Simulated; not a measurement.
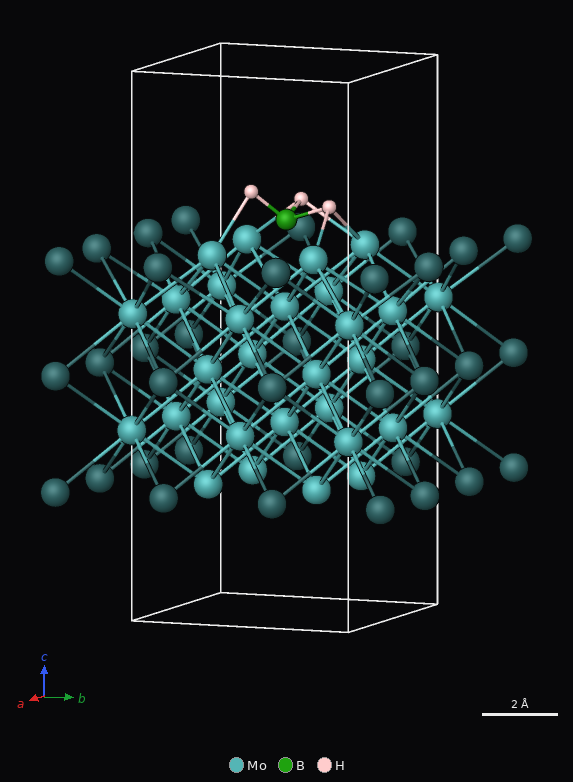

Fig. 1: The structure (ball-and-stick view of the cell of the calculation, with the vacuum cut short, seen slightly off an axis; neighbours outside the cell are drawn fainter). An atom can appear more than once, as a periodic image.

# Run report: Mo20BH3, single-point calculation (part 1 of 2)

- system: Mo20BH3 (slab, 24 atoms in the cell)
- method: DFT PBE+D3(BJ), scalar-relativistic, plane waves, PAW, no spin polarisation

The structure derives from an entry of the Crystallography Open Database. It belongs to a series of runs on one base structure; here: the whole at its places in the relaxed adsorbed structure. Figures and captions count atoms from 1; the log counts them from 0 in places.

**The input**
```yaml
crystal:
  lattice:
    - [6.2604336858, 0.0, 0.0]
    - [0.0, 6.2604336858, 0.0]
    - [0.0, 0.0, 24.4670336858]
  atoms:
    - { symbol: Mo, position: [0.25, 0.75, 0.326970572] }
    - { symbol: Mo, position: [0.25, 0.25, 0.326970572] }
    - { symbol: Mo, position: [0.75, 0.75, 0.326970572] }
    - { symbol: Mo, position: [0.75, 0.25, 0.326970572] }
    - { symbol: Mo, position: [0.5, 0.5, 0.3909386215] }
    - { symbol: Mo, position: [0.5, 0.0, 0.3909386215] }
    - { symbol: Mo, position: [0.0, 0.5, 0.3909386215] }
    - { symbol: Mo, position: [0.0, 0.0, 0.3909386215] }
    - { symbol: Mo, position: [0.7513275415, 0.2487583818, 0.4535404764] }
    - { symbol: Mo, position: [0.7517588504, 0.7505057516, 0.4546977286] }
    - { symbol: Mo, position: [0.2492971967, 0.2481998133, 0.4546915566] }
    - { symbol: Mo, position: [0.2494536326, 0.7506286415, 0.4551702851] }
    - { symbol: Mo, position: [-0.0034530412, 0.003301474, 0.5193033867] }
    - { symbol: Mo, position: [0.0003521363, 0.4986487072, 0.519705597] }
    - { symbol: Mo, position: [0.5016214198, -0.0003232023, 0.5197021554] }
    - { symbol: Mo, position: [0.4991325277, 0.5005895708, 0.5181289678] }
    - { symbol: Mo, position: [0.2376252218, 0.7628801652, 0.581487269] }
    - { symbol: Mo, position: [0.2524483546, 0.2243501436, 0.5810565454] }
    - { symbol: Mo, position: [0.7751857606, 0.7459327844, 0.581160834] }
    - { symbol: Mo, position: [0.7381476466, 0.2625055452, 0.5790513378] }
    - { symbol: B, position: [0.4947316126, 0.5057986378, 0.6138629398] }
    - { symbol: H, position: [0.6007930963, 0.387255117, 0.6462979606] }
    - { symbol: H, position: [0.5139832967, 0.711785174, 0.6308547235] }
    - { symbol: H, position: [0.2861552282, 0.4889972422, 0.6299367752] }
basis:
  ecutwfc: 420
kpoints:
  mp_grid: { grid: [3, 3, 1] }
hamiltonian:
  xc: pbe
  dispersion: d3bj
scf:
  occupations: { method: gaussian, width: 0.1 }
output:
  forces: true
  eigenvalues: true
  write_density: true
  volumetric_format: npy
efield:
  axis: 3
  dipole_correction: true
  ramp_width: 0.04
```

Command:
```bash
dft run input.yaml --threads 4 --pin off --max-ram 10240MiB --backend cpu --events-out ev --progress --plain --runs-dir out
```

**The program's output**
```
Engine: dft, x86_64-unknown-linux-gnu
Pseudopotentials: kind: paw
Pseudopotential: Mo, paw, valence charge 14, recommended cutoff 420 eV (normal), Mo.paw
Pseudopotential: B, paw, valence charge 3, recommended cutoff 420 eV (normal), B.paw
Pseudopotential: H, paw, valence charge 1, recommended cutoff 420 eV (normal), H.paw
Functional definition: PBE
  parameter kappa = 0.804
  parameter beta = 0.06672455060314922
  exchange = pbe_x(kappa = kappa, mu = beta*pi^2/3)
  correlation = pbe_c(beta = beta)
Crystal: 24 atoms, lattice volume = 958.937 Å³
Basis set: ecut = 420 eV, 18845 PW (Γ), exchange–correlation on 90×90×360 points (8 copies of the dense FFT grid, shifted against one another)
Bands: 172, of which v1, the nominal top of the filled ones, is band 143 counted from 1 (142 counted from 0)
Symmetry: 1 space group operations
Space group: P1 (ITA 1), of the structure as read, at distance tolerance 9.9e-5 Å
k-points: 5 of 9 (time reversal used)
Non-local potential: Mo, projectors of the file, l = 0: 3, l = 1: 2, l = 2: 2, l = 3: 1
Non-local potential: B, projectors of the file, l = 0: 2, l = 1: 2, l = 2: 1
Non-local potential: H, projectors of the file, l = 0: 2, l = 1: 1
PAW form: soft (Blöchl's): semilocal exchange-correlation on the pseudo side does not see the compensation charge
PAW one-centre angular grid: Mo, 590 points (default); XC on 64 Gauss nodes
PAW one-centre angular grid: B, 110 points (default); XC on 64 Gauss nodes
PAW one-centre angular grid: H, 110 points (default); XC on 64 Gauss nodes
Initial density: superposition of atomic densities (neutral atoms: chi_scale 0, normalization atom), corrected by the library's trained network
Initial wavefunctions: pseudopotential atomic-orbital guess
Functional: x = pbe(κ = 0.804, μ = 0.2195149727645171), c = pbe(β = 0.06672455060314922)
SCF iter   1: F=—  HF=-99320.704338 eV  |F-HF|=—  |Δ(HF+E_count)|=         —  Δρ=8.36e-3  dr2=3.95e0  ethr=1.77e-3  p=-0.009 e·Å  D=-1.63e-3 V/Å  ΔV_dip=0.04 eV  dr2_dipole=6.73e-1  V_vac-E_F(+/−)=3.98/3.94 eV  ⟨swp⟩=9.2  Hψ=4439  notcnv=0
efield: sawtooth ramp at fractional position 0.9666 (placed from the atoms, in the widest stretch of the axis that holds none; the zero of the levels goes with the place), width 0.0400; the density the first Hamiltonian is built on has a dipole p = -0.009 e·Å; the dipole correction subtracts the counter field D = -1.63e-3 V/Å, which shifts the + side's vacuum level by +0.04 eV against the − side's; the planar-averaged density in the ramp window peaks in size at 1.2e-5 e/Å³
preconditioner: auto → LDOS  [metal: Δε(μ)=0.020 eV  Ē_g=3.964 eV  σ=0.100 eV  W_gap=0.11  n_scr=156 (ndim 8)  ℏωp=13.5 eV  f_vac=0.580  D(μ)=22.92/eV (n_scr^D=140)  β→1.0]
SCF iter   2: F=—  HF=-99320.572256 eV  |F-HF|=—  |Δ(HF+E_count)|=   1.32e-1  Δρ=4.37e-3  dr2=3.95e-1  ethr=1.38e-3  p=-0.012 e·Å  D=-2.26e-3 V/Å  ΔV_dip=0.06 eV  dr2_dipole=3.47e-2  V_vac-E_F(+/−)=4.00/3.95 eV  ⟨swp⟩=2.0  Hψ=1025  notcnv=0  defer=89
SCF iter   3: F=—  HF=-99320.555476 eV  |F-HF|=—  |Δ(HF+E_count)|=   1.68e-2  Δρ=2.48e-3  dr2=1.58e-1  ethr=1.38e-4  p=-0.005 e·Å  D=-9.18e-4 V/Å  ΔV_dip=0.02 eV  dr2_dipole=1.35e-3  V_vac-E_F(+/−)=4.00/3.97 eV  ⟨swp⟩=2.0  Hψ=1123  notcnv=0  defer=91
SCF iter   4: F=—  HF=-99320.543108 eV  |F-HF|=—  |Δ(HF+E_count)|=   1.24e-2  Δρ=7.17e-4  dr2=1.21e-2  ethr=5.52e-5  p=-0.005 e·Å  D=-8.61e-4 V/Å  ΔV_dip=0.02 eV  dr2_dipole=7.08e-4  V_vac-E_F(+/−)=4.00/3.98 eV  ⟨swp⟩=2.0  Hψ=1049  notcnv=0  defer=91
SCF iter   5: F=—  HF=-99320.541902 eV  |F-HF|=—  |Δ(HF+E_count)|=   1.21e-3  Δρ=2.00e-4  dr2=1.33e-3  ethr=4.23e-6  p=-0.004 e·Å  D=-7.85e-4 V/Å  ΔV_dip=0.02 eV  dr2_dipole=1.32e-4  V_vac-E_F(+/−)=4.01/3.99 eV  ⟨swp⟩=2.0  Hψ=1076  notcnv=0  defer=91
SCF iter   6: F=—  HF=-99320.541870 eV  |F-HF|=—  |Δ(HF+E_count)|=   3.16e-5  Δρ=7.33e-5  dr2=1.27e-4  ethr=4.67e-7  p=-0.004 e·Å  D=-7.11e-4 V/Å  ΔV_dip=0.02 eV  dr2_dipole=4.90e-6  V_vac-E_F(+/−)=4.01/3.99 eV  ⟨swp⟩=2.0  Hψ=1076  notcnv=0  defer=91
SCF iter   7: F=—  HF=-99320.541881 eV  |F-HF|=—  |Δ(HF+E_count)|=   1.09e-5  Δρ=2.44e-5  dr2=2.04e-5  ethr=4.44e-8  p=-0.003 e·Å  D=-6.56e-4 V/Å  ΔV_dip=0.02 eV  dr2_dipole=7.70e-8  V_vac-E_F(+/−)=4.01/4.00 eV  ⟨swp⟩=2.2  Hψ=1125  notcnv=0  defer=91
SCF iter   8: F=—  HF=-99320.542263 eV  |F-HF|=—  |Δ(HF+E_count)|=   3.82e-4  Δρ=1.79e-5  dr2=8.49e-6  ethr=7.13e-9  p=-0.003 e·Å  D=-6.31e-4 V/Å  ΔV_dip=0.02 eV  dr2_dipole=4.44e-8  V_vac-E_F(+/−)=4.02/4.00 eV  ⟨swp⟩=2.2  Hψ=1179  notcnv=0  defer=52
SCF iter   9: F=—  HF=-99320.542263 eV  |F-HF|=—  |Δ(HF+E_count)|=   2.04e-7  Δρ=6.83e-6  dr2=1.46e-6  ethr=2.97e-9  p=-0.003 e·Å  D=-6.14e-4 V/Å  ΔV_dip=0.02 eV  dr2_dipole=7.98e-8  V_vac-E_F(+/−)=4.02/4.00 eV  ⟨swp⟩=2.2  Hψ=1068  notcnv=0  defer=52
SCF iter  10: F=—  HF=-99320.542263 eV  |F-HF|=—  |Δ(HF+E_count)|=   2.44e-7  Δρ=2.55e-6  dr2=1.34e-7  ethr=5.12e-10  p=-0.003 e·Å  D=-6.08e-4 V/Å  ΔV_dip=0.01 eV  dr2_dipole=9.68e-9  V_vac-E_F(+/−)=4.02/4.00 eV  ⟨swp⟩=2.8  Hψ=1149  notcnv=0  defer=52
SCF iter  11: F=-99320.542263 eV  HF=-99320.542263 eV  |F-HF|=3.55e-8  |Δ(HF+E_count)|=   1.25e-7  Δρ=9.30e-7  dr2=1.30e-8  ethr=3.50e-11  p=-0.003 e·Å  D=-6.07e-4 V/Å  ΔV_dip=0.01 eV  dr2_dipole=5.19e-12  V_vac-E_F(+/−)=4.02/4.00 eV  ⟨swp⟩=16.4  Hψ=3852  notcnv=0
SCF 1 converged in 11 iterations: F = -99320.542263 eV  dr2 = 1.30e-8
  greatest PAW one-centre occupation: 0.998 electrons in one spin orbital (limit 2), on the Mo atom at site 3 (counted from 0), in its partial waves of l = 0
```

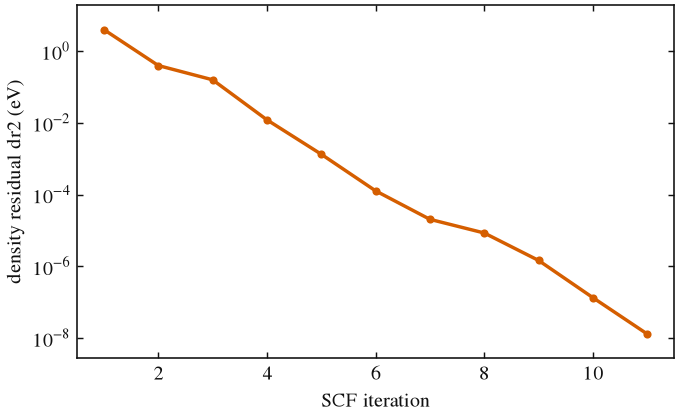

Fig. 2: Convergence of the self-consistent field: density residual dr2 against the SCF iteration. The residual falls at every step.

```
SCF converged after 11 iterations
Free energy (F): -99320.542263 eV
Harris-Foulkes:  -99320.542263 eV  (|F-HF|=3.55e-8)
Internal energy: -99320.435236 eV  (E = F + TS)
E sigma→0 (E₀):  -99320.488750 eV
Entropy (-TS):   -0.107027 eV (-4.459 meV/atom)
Fermi energy:    4.408876 eV
Dipole field:    D = -0.000608 V/Å  (p = -0.003224 e·Å, saw-weighted, corrected)
Work function:   Φ+ = 4.0173 eV   Φ− = 4.0024 eV
Levels:          The Fermi level and band energies are counted from a zero that moves with the ramp; work functions are not
--- Per-component energies (eV) ---
  E_band       = -5736.620361
  E_kinetic    = 8892.816742
  E_local      = -367881.725297  (includes V_loc(G=0)·N_el)
  E_nonlocal   = 2884.764516
  E_hartree    = 178943.807806
  E_xc         = -3713.297322
  E_vxc        = -4631.848686  (∫ρ·V_xc dr)
  E_paw        = -64108.745026  (= ΣΔE_a)
  E_vpaw       = -2888.168298  (= ΣTr[D̂ρ^β])
  E_aug_tail   = -0.002711  (compensation charges beyond the density's cutoff)
  E_efield     = 0.000001  (sawtooth field / dipole correction)
  E_vefield    = -0.121726  (∫n·V_field dr)
  E_ewald      = 145672.622683
  E_disp       = -10.676627  (pairwise vdW)
  E_smearing   = -0.107027  (= −TS)
  E_closure    = 0.000000  (closes the sum)
  Σ components = -99320.542263   (vs F -99320.542263, Δ=0.00e0)
--- Forces (eV/Å), atoms counted from 1 ---
  atom   1  Mo     0.03286987    -0.03275226     1.08183224
  atom   2  Mo     0.00227000    -0.04563826     1.09042453
  atom   3  Mo     0.04779945     0.00310825     1.09235530
  atom   4  Mo     0.05380010    -0.05114239     1.01351713
  atom   5  Mo    -0.10331161     0.08941677    -1.01244111
  atom   6  Mo    -0.02053356     0.00194439    -1.02927659
  atom   7  Mo    -0.00452539     0.02224008    -1.03110370
  atom   8  Mo    -0.01848204     0.01613920    -1.20758509
  atom   9  Mo    -0.00229379    -0.00772408     0.01913029
  atom  10  Mo     0.00308240     0.00524258     0.01416383
  atom  11  Mo     0.00474657    -0.00258930     0.01339316
  atom  12  Mo    -0.00845297     0.00707093     0.00247683
  atom  13  Mo     0.01534433    -0.01391646    -0.00687538
  atom  14  Mo    -0.00798395    -0.01704705    -0.01970993
  atom  15  Mo    -0.00371750     0.00679586    -0.01381892
  atom  16  Mo    -0.00176653     0.00904096    -0.00172601
  atom  17  Mo     0.01256198    -0.00001865    -0.00718826
  atom  18  Mo    -0.01411069     0.00084836    -0.01113993
  atom  19  Mo    -0.00149937     0.02736918    -0.00870724
  atom  20  Mo    -0.00076919    -0.00164535     0.00923894
  atom  21  B     -0.01246741     0.00205551     0.02552091
  atom  22  H      0.00706846     0.00484785    -0.00774570
  atom  23  H      0.00305053    -0.02218419    -0.00664983
  atom  24  H      0.01732550    -0.00146695     0.00197044
  max |Σ_I F_I| component: 5.59e-5 eV/Å
--- Band table (eV; the first three rows and the last of 5) ---
  k-point 0: bands = ["-56.8328", "-56.6911", "-56.6781", "-56.6602", "-56.6515", "-56.5548", "-56.5494", "-56.5325", "-56.5159", "-56.5144", "-56.4951", "-56.4876", "-56.4832", "-56.4674", "-56.4513", "-56.3750", "-56.3707", "-56.3554", "-56.3457", "-56.3110", "-31.4795", "-31.4701", "-31.4636", "-31.4456", "-31.4164", "-31.4085", "-31.1561", "-31.1428", "-31.1227", "-31.0862", "-31.0782", "-31.0306", "-31.0204", "-31.0107", "-30.9921", "-30.9243", "-30.8463", "-30.7899", "-30.7757", "-30.7416",
      "-30.7406", "-30.7368", "-30.7189", "-30.7180", "-30.6703", "-30.6476", "-30.6435", "-30.6110", "-30.5970", "-30.5810", "-30.5422", "-30.5309", "-30.5185", "-30.5048", "-30.4972", "-30.4939", "-30.4571", "-30.4553", "-30.4408", "-30.3906", "-30.3458", "-30.3329", "-30.2928", "-30.2849", "-30.2814", "-30.2713", "-30.2705", "-30.2074", "-30.1972", "-30.1604", "-30.1561", "-30.1468", "-30.1361", "-30.1302", "-30.1058", "-30.0944", "-30.0697", "-30.0639", "-30.0537", "-30.0510",
      "-6.1537", "-2.3804", "-2.2233", "-2.1119", "-0.8625", "-0.7621", "-0.6064", "-0.5911", "-0.4896", "-0.4351", "-0.4250", "-0.4081", "-0.3734", "0.1673", "0.3202", "0.3680", "0.5319", "0.8297", "0.9647", "1.0006", "1.0176", "1.0569", "1.1139", "1.1540", "1.3545", "1.3782", "1.4175", "1.4318", "1.4520", "1.4562", "1.6620", "1.7336", "1.7926", "2.0188", "2.0371", "2.0903", "2.1144", "2.1859", "2.4371", "2.4834",
      "2.5978", "2.6093", "2.7664", "2.8902", "3.0706", "3.0826", "3.2392", "3.3361", "3.3688", "3.4721", "3.4868", "3.5450", "3.5743", "3.7469", "3.8833", "3.9525", "3.9704", "4.0693", "4.1281", "4.2236", "4.2959", "4.2986", "4.3050", "4.3303", "4.4418", "4.5522", "4.9554", "5.0103", "5.2546", "5.3248", "5.3666", "5.5062", "5.5185", "5.5456", "5.6560", "5.7175", "5.7202", "5.7512", "5.7806", "5.8608",
      "5.9719", "6.0176", "6.0906", "6.1528", "6.2174", "6.4177", "6.4756", "6.5944", "6.6205", "6.6281", "6.7853", "6.8322"]
```

Run time: the PBE+D3(BJ) single point behind this (24 atoms in its input) needed 14 s on 4 threads of Intel Xeon 6975P-C (Granite Rapids), with a peak memory of 3.1 GiB. The host was shared with other jobs. The program was a development build.
